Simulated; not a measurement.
# Polarisability and absorbance of two-dimensional TiSe2 (model structure), part 2 of 2

Wanted: the polarisability per area and the absorbance of a TiSe2 (model structure) sheet. The cell was made here by substitution or stacking, whether or not such a phase is known.

DFT, PBE, plane-wave PAW, default files, scalar-relativistic, independent-particle optical response without local fields.

So far: Set-up; Relaxation.

## 3. Ground state and bands

First the ground state: is it a metal or has it a gap?

This step: DFT, PBE, plane-wave PAW, default files, scalar-relativistic, ground state.

The cell differs from the one that the last finished run ended in (c 29.815 → 18.100 Å).

The input, input.yaml:

```yaml
crystal:
  lattice:
    - [3.5372797696, 2.8e-09, 0.0]
    - [-1.7686398872, 3.0633741394, 0.0]
    - [0.0, 0.0, 18.1]
  atoms:
    - { symbol: Se, position: [0.6666666667, 0.3333333333, 0.5856533118] }
    - { symbol: Se, position: [0.3333333333, 0.6666666667, 0.4143466882] }
    - { symbol: Ti, position: [0.0, 0.0, 0.4999995189] }
kpoints:
  mp_grid: { grid: [7, 7, 1] }
  band_path:
    path:
      - [0.0, 0.0, 0.0]
      - [0.5, 0.0, 0.0]
      - [0.33333333, 0.33333333, 0.0]
      - [0.0, 0.0, 0.0]
    npoints: 20
scf:
  occupations: { method: fermi_dirac, width: 0.05 }
  n_extra_bands: 7
hamiltonian:
  xc: pbe
  pseudopotentials: { kind: paw }
output:
  forces: true
  stress: true
  populations: true
  write_bands: true
  write_density: true
  write_potential: true
  elf: true
  volumetric_format: npy
```

On the command line:

```bash
$ dft run input.yaml --threads 4 --pin off --max-ram 8192MiB --backend cpu --events-out ev --progress --plain --runs-dir out
```

Numbers of over 12 decimals in the logs are rounded to 6 here.

Log:

```text
Warning: the atoms were moved onto the symmetric positions of the space group found under crystal.symmetry.tolerance 1.0e-5 (fractional; no operation is sought that the atoms, as they stand in a round, miss by more than twice it, and no atom is moved by as much as it), and the run uses the moved positions. Before a round's move an operation carried an atom to 1.16e-5 Å from where it should land, the largest such dist [...]
[...]
Crystal: 3 atoms, lattice volume = 196.132 Å³
Basis set: ecut = 420 eV, 3775 PW (Γ), exchange–correlation on 48×48×250 points (8 copies of the dense FFT grid, shifted against one another)
Bands: 29, of which v1, the nominal top of the filled ones, is band 22 counted from 1 (21 counted from 0)
Symmetry: 12 space group operations
[...]
k-points: 8 of 49
[...]
SCF iter   1: F=—  HF=-13441.191622 eV  |F-HF|=—  |Δ(HF+E_count)|=         —  Δρ=1.20e-3  dr2=4.66e-3  ethr=1.77e-3  ⟨swp⟩=8.2  Hψ=1121  notcnv=0
[...]
SCF iter   6: F=-13441.192632 eV  HF=-13441.192632 eV  |F-HF|=2.04e-7  |Δ(HF+E_count)|=   3.18e-7  Δρ=4.86e-6  dr2=5.07e-8  ethr=2.27e-10  ⟨swp⟩=14.2  Hψ=1729  notcnv=0
SCF 1 converged in 6 iterations: F = -13441.192632 eV  dr2 = 5.07e-8
[...]
NSCF: frozen V_eff on 61 k-points
WARN: The input density's exchange-correlation potential varies sharply where the density is thin. Do not read a vacuum level from v_tot or v_xc, or from such a field of the output density. On a cell that repeats whose density bears no net charge and no dipole along the vacuum's axis use v_es (v_loc + v_h of the components); under efield.dipole_correction with no amplitude use v_es + v_field, which holds any external [...]
SCF converged after 6 iterations
Free energy (F): -13441.192632 eV
[...]
Internal energy: -13441.184284 eV  (E = F + TS)
E sigma→0 (E₀):  -13441.188458 eV
Entropy (-TS):   -0.008348 eV (-2.783 meV/atom)
Fermi energy:    -0.411055 eV
[...]
--- Forces (eV/Å), atoms counted from 1 ---
  atom   1  Se    -0.00000000    -0.00000000    -0.00201177
  atom   2  Se     0.00000000    -0.00000000     0.00201177
  atom   3  Ti     0.00000000    -0.00000000     0.00000000
  max |Σ_I F_I| component: 1.16e-18 eV/Å
--- Stress (GPa, compression-positive) ---
       -0.001488      -0.000000       0.000000
       -0.000000      -0.001488      -0.000000
        0.000000      -0.000000      -0.005127
  P = ⅓ Tr σ = -0.0027 GPa (-0.027 kbar)
--- Band table (eV; the first three rows and the last of 8) ---
  k-point 0: bands = [... 18 lower, -2.5459, -1.7843, 0.0829, 0.0829, 0.0970, 0.0970, 0.4335, 3.0981, ... 3 higher]
  k-point 1: bands = [... 18 lower, -2.4974, -1.6041, -1.3381, -0.7849, 0.1447, 0.8428, 0.9196, 2.3140, ... 3 higher]
  k-point 2: bands = [... 18 lower, -3.4026, -2.4969, -1.5751, -1.3284, -0.1678, 1.0571, 1.1973, 2.3249, ... 3 higher]
  k-point 7: bands = [... 18 lower, -3.7036, -3.0027, -2.7370, -2.4498, 0.6837, 0.9882, 1.1303, 2.2112, ... 3 higher]
--- Löwdin populations: 3 sites ---
  site symbol       q [e]
     0     Se     16.2930
     1     Se     16.2930
     2     Ti     11.2593
  spilling = 0.003519 (of n_electrons = 44.000000)
```

It took 2.4 s on 4 threads of Arm Neoverse V1, shared host; peak memory 0.53 GiB.

Numbers from this step:

| Item | Value |
| --- | --- |
| free energy | -13441.1926 eV |
| Fermi energy | -0.4111 eV |
| electrons | 44 |
| symmetry operations | 12 |
| gap on the path | 0 eV |

There are states at the Fermi level within the smearing, so the occupations stay smeared and the carriers get a Drude term.

Electronic bands along the path, in eV, zero at the Fermi level; # counts the bands kept:

| point | #3 | #4 | #5 | #6 | #7 | #8 | #9 | #10 |
| --- | --- | --- | --- | --- | --- | --- | --- | --- |
| Γ | -2.13 | -1.37 | 0.49 | 0.49 | 0.51 | 0.51 | 0.84 | 3.51 |
| M | -2.61 | -2.26 | -1.84 | -1.02 | 0.01 | 1.38 | 1.75 | 3.39 |
| K | -3.87 | -2.62 | -2.22 | -2.22 | 1.16 | 1.47 | 1.47 | 2.92 |
| Γ | -2.13 | -1.37 | 0.49 | 0.49 | 0.51 | 0.51 | 0.84 | 3.51 |

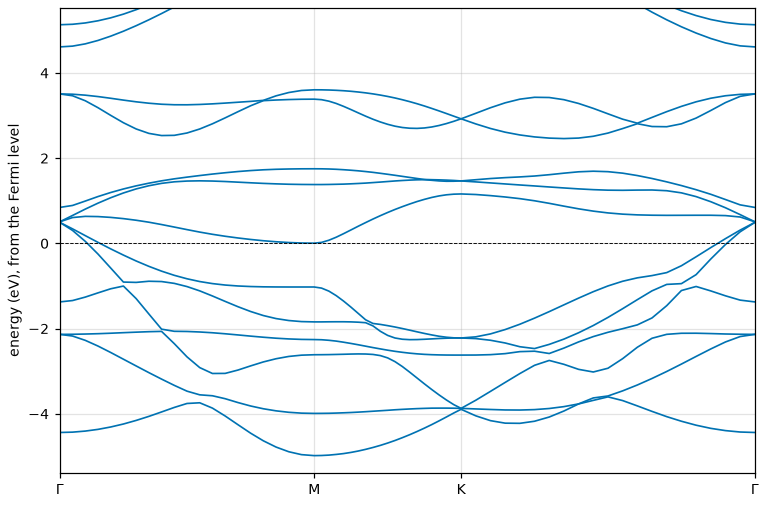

Electronic bands along the path.

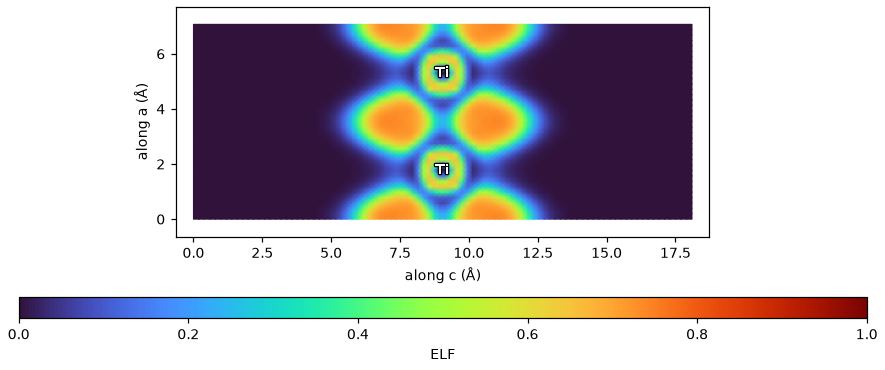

ELF in the ca plane at fractional y = 0.000, with atoms of Ti within 0.2 Å of it. It is the smooth field of the valence electrons, not physical close to the nuclei. The map starts off the cell's origin, so that atoms lie inside it.

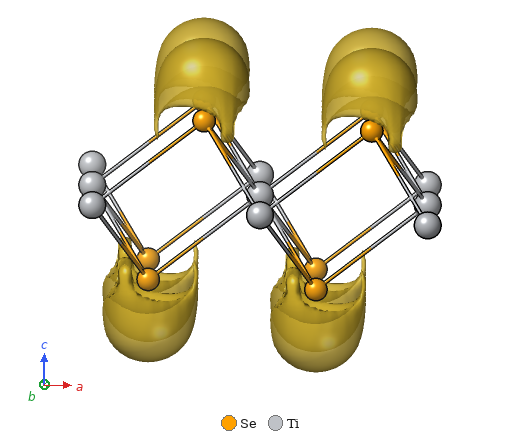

Surface of ELF = 0.8. 2×2×1 cells are drawn.

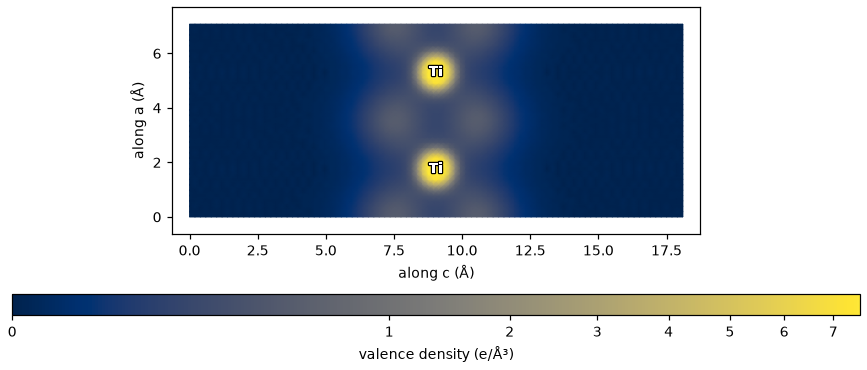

Valence density in the ca plane at fractional y = 0.000, with atoms of Ti within 0.2 Å of it. It is the smooth field of the valence electrons, not physical close to the nuclei. The map starts off the cell's origin, so that atoms lie inside it. The colour scale is stretched toward low values.

## 4. Spectrum

With the density converged, the vertical transitions are summed over the zone.

This step: DFT, PBE, plane-wave PAW, default files, scalar-relativistic, independent-particle optical response without local fields.

input.yaml, the sections that differ from step 3:

```yaml
kpoints:
  mp_grid: { grid: [10, 10, 1] }
scf:
  occupations: { method: fermi_dirac, width: 0.05 }
output:
  optics:
    e_range: [0, 15]
    de: 0.05
    sigma: 0.2
    drude_damping: 0.1
    nscf_kmesh: { grid: [24, 24, 1] }
    bands: { spectra_wanted_up_to: 15 }
# crystal, hamiltonian: as in step 3
```

Log:

```text
[...]
Crystal: 3 atoms, lattice volume = 196.132 Å³
Basis set: ecut = 420 eV, 3775 PW (Γ)
Bands: 27, of which v1, the nominal top of the filled ones, is band 22 counted from 1 (21 counted from 0)
Symmetry: 12 space group operations
[...]
k-points: 14 of 100
[...]
SCF iter   1: F=—  HF=-13441.192721 eV  |F-HF|=—  |Δ(HF+E_count)|=         —  Δρ=1.35e-3  dr2=5.98e-3  ethr=1.77e-3  ⟨swp⟩=7.9  Hψ=1765  notcnv=0
[...]
SCF iter   9: F=-13441.193327 eV  HF=-13441.193327 eV  |F-HF|=1.09e-11  |Δ(HF+E_count)|=  2.49e-10  Δρ=6.01e-8  dr2=5.96e-12  ethr=1.00e-12  ⟨swp⟩=4.0  Hψ=1222  notcnv=0
SCF 1 converged in 9 iterations: F = -13441.193327 eV  dr2 = 5.96e-12
[...]
WARN: output.optics: on 11 of the rows wanted, those up to 15.000 eV, the energy-loss function is not bounded in the bands left out, and is left empty along some axis. In full: what the bands over the 72 summed would add to eps1, eps2 and the energy-loss function is held between a lower and an upper bound (7 Lanczos steps). eps1, eps2 and their loss function (loss_summed_bands) are given on every row as the summed ba [...]
SCF converged after 9 iterations
Free energy (F): -13441.193327 eV
[...]
Internal energy: -13441.186142 eV  (E = F + TS)
E sigma→0 (E₀):  -13441.189734 eV
Entropy (-TS):   -0.007185 eV (-2.395 meV/atom)
Fermi energy:    -0.418929 eV
[...]
--- Band table (eV; the first three rows and the last of 14) ---
  k-point 0: bands = [... 18 lower, -2.5441, -1.7822, 0.0819, 0.0819, 0.1018, 0.1018, 0.4343, 3.0994, ... 1 higher]
  k-point 1: bands = [... 18 lower, -2.5169, -1.4735, -0.9844, -0.5365, 0.1997, 0.6623, 0.7849, 2.5960, ... 1 higher]
  k-point 2: bands = [... 18 lower, -2.4738, -2.4201, -1.3036, -1.0597, 0.0324, 0.9990, 1.0585, 2.1214, ... 1 higher]
  k-point 13: bands = [... 18 lower, -3.8803, -3.0182, -2.6822, -2.5337, 0.7109, 1.0082, 1.1109, 2.2871, ... 1 higher]
```

Run time: 63 s. Hardware: 4 threads; peak memory 1.9 GiB.

Numbers from this step:

| Property | Result |
| --- | --- |
| strongest absorbance peak | 3.618 eV |
| peak absorbance | 15.93 % |
| bands summed | 72 |
| spectra valid up to | 21.73 eV |
| program's estimate of the k-sum error in Im epsilon | 0.06 % |
| electrons in the f-sum | 19.61 |

The absorbance of the free sheet, E ∥ x or y has structure finer than the step of the table below, so its rows give means over 1 eV, whole bins alone (the curve runs from 0.3 to 15 eV). Peaks (eV: height): 1.2: 14.7, 3.6: 15.9, 9.6: 14.8, 11.9: 10.3.

The absorbance of the free sheet, E ∥ x or y by photon energy; means over each step:

| photon energy (eV) | absorbance of the free sheet, E ∥ x or y (%) |
| --- | --- |
| 1 | 8.56 |
| 2 | 4.20 |
| 3 | 7.69 |
| 4 | 13.0 |
| 5 | 9.85 |
| 6 | 4.34 |
| 7 | 4.73 |
| 8 | 8.47 |
| 9 | 12.1 |
| 10 | 13.1 |
| 11 | 9.68 |
| 12 | 8.87 |
| 13 | 6.63 |
| 14 | 6.19 |

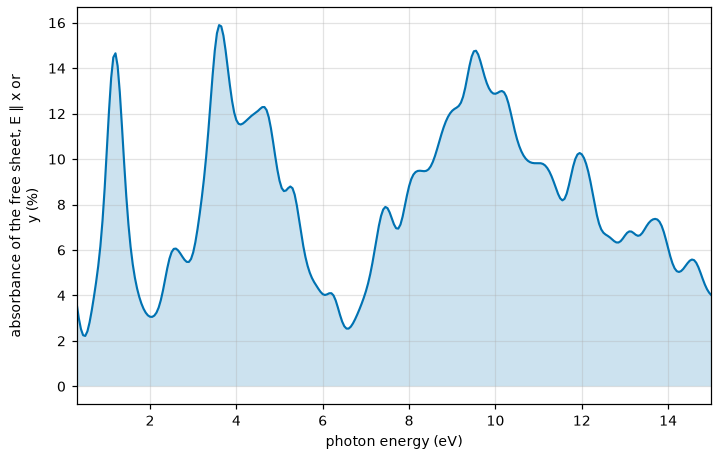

Absorbance of the free sheet, E ∥ x or y against photon energy.

The Im polarisability per area, E ∥ x or y has structure finer than the step of the table below, so its rows give means over 1 eV, whole bins alone (the curve runs from 0.3 to 15 eV). Peaks (eV: height): 1.1: 23.3, 3.6: 8.32.

Im polarisability per area, E ∥ x or y against photon energy; means over each step:

| photon energy (eV) | Im polarisability per area, E ∥ x or y (Å) |
| --- | --- |
| 1 | 14.3 |
| 2 | 3.57 |
| 3 | 4.34 |
| 4 | 6.01 |
| 5 | 3.51 |
| 6 | 1.20 |
| 7 | 1.11 |
| 8 | 1.82 |
| 9 | 2.40 |
| 10 | 2.39 |
| 11 | 1.54 |
| 12 | 1.28 |
| 13 | 0.860 |
| 14 | 0.747 |

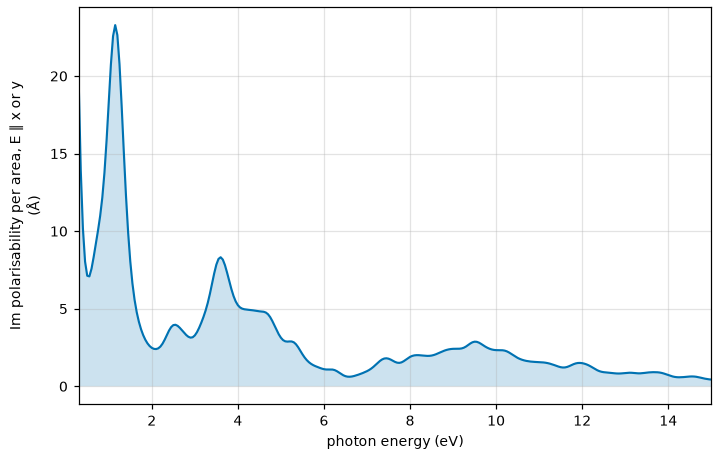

Im polarisability per area, E ∥ x or y against photon energy.

Table of Re polarisability per area, E ∥ x or y by photon energy:

| photon energy (eV) | Re polarisability per area, E ∥ x or y (Å) |
| --- | --- |
| 1 | 11.3 |
| 2 | -0.368 |
| 3 | 3.03 |
| 4 | -1.04 |
| 5 | -2.24 |
| 6 | -1.19 |
| 7 | 0.497 |
| 8 | 0.569 |
| 9 | 0.156 |
| 10 | -0.906 |
| 11 | -1.12 |
| 12 | -1.16 |
| 13 | -0.985 |
| 14 | -1.17 |
| 15 | -1.00 |

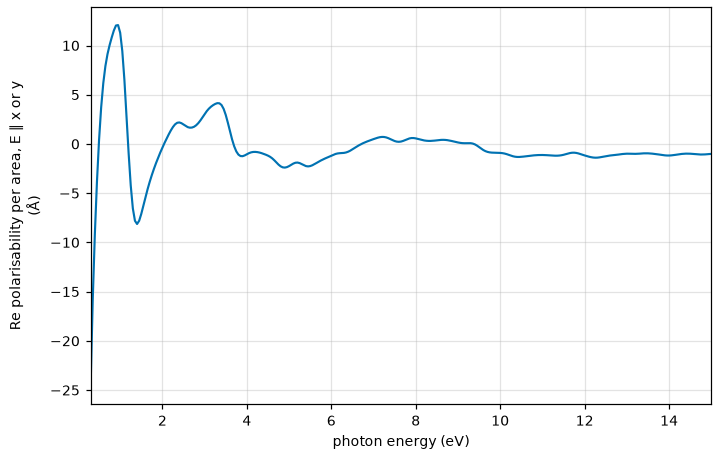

Re polarisability per area, E ∥ x or y against photon energy.

## 5. Outcome

```json
{"gap on the path": "0 eV", "strongest absorbance peak": "3.62 eV", "peak absorbance": "15.9 %"}
```

What this shows: At this level (PBE, independent particles) the TiSe2 sheet is metallic or nearly so and absorbs 3.8 % of green light at normal incidence. In the base run the highest peak of the absorbance, the carriers’ rise at the lowest energies apart, is 15.9 % of normally incident light, at 3.62 eV (E ∥ x, up to 15 eV). The carriers' damping of 0.1 eV is typed, not computed; it shapes the response at the lowest energies. The run has no spin polarisation; magnetic order or correlation, untested here, could change the spectrum. In the base run the cell is 18.1 Å high, and the in-plane polarisability is (ε − 1) times that height over 4π; a run in another cell uses its own height. The Fermi-Dirac width of 0.05 eV acts as an electron temperature of 580 K in the carriers' term.

[Logs are printed without paths, hosts, clocks, repeated set-up lines and the standing remarks that a program may print on its own settings, such as how far it seeks lower states.]

[Hosts, paths, dates, database ids (printed as entryN), source tags and the programs' standing remarks are cut or masked in the printed files.]
